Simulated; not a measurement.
# Neighbours in Cu₃SbSe₄, shell by shell

Cu₃SbSe₄ (space group I4̄2m, No. 121), a = 5.567 Å and c = 11.067 Å. This is the relaxed structure, by LDA.

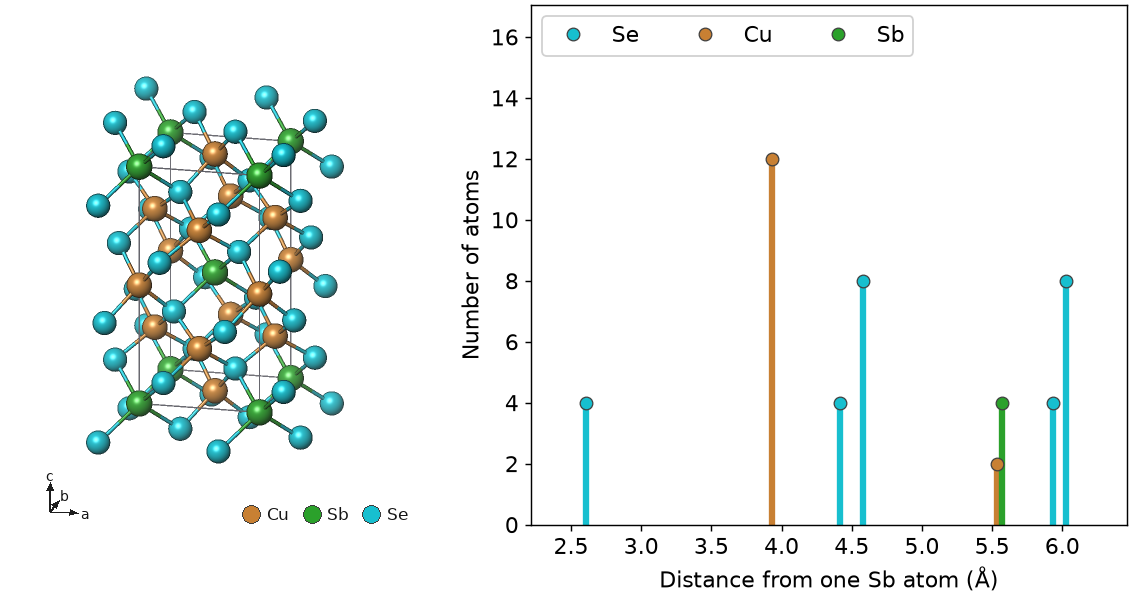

Counting outward from one Sb, the atoms come in shells: 4 Se at 2.61 Å, 12 Cu at 3.93 Å, 4 Se at 4.42 Å and 8 Se at 4.58 Å. A pair distribution function has its peaks at these distances, each broadened by the atoms' motion. The nearest other Sb atoms lie 5.57 Å away, 2.13 times as far as the first shell.

| distance (Å) | element | atoms |
| --- | --- | --- |
| 2.610 | Se | 4 |
| 3.928 | Cu | 12 |
| 4.416 | Se | 4 |
| 4.582 | Se | 8 |
| 5.534 | Cu | 2 |
| 5.567 | Sb | 4 |
| 5.932 | Se | 4 |
| 6.025 | Se | 8 |

The run (cell relaxation, LDA, Cu3SbSe4, 8 atoms, k-mesh 8×8×8, cutoff 420 eV) took 2.9 min on 4 threads of Arm Neoverse V1, shared host.
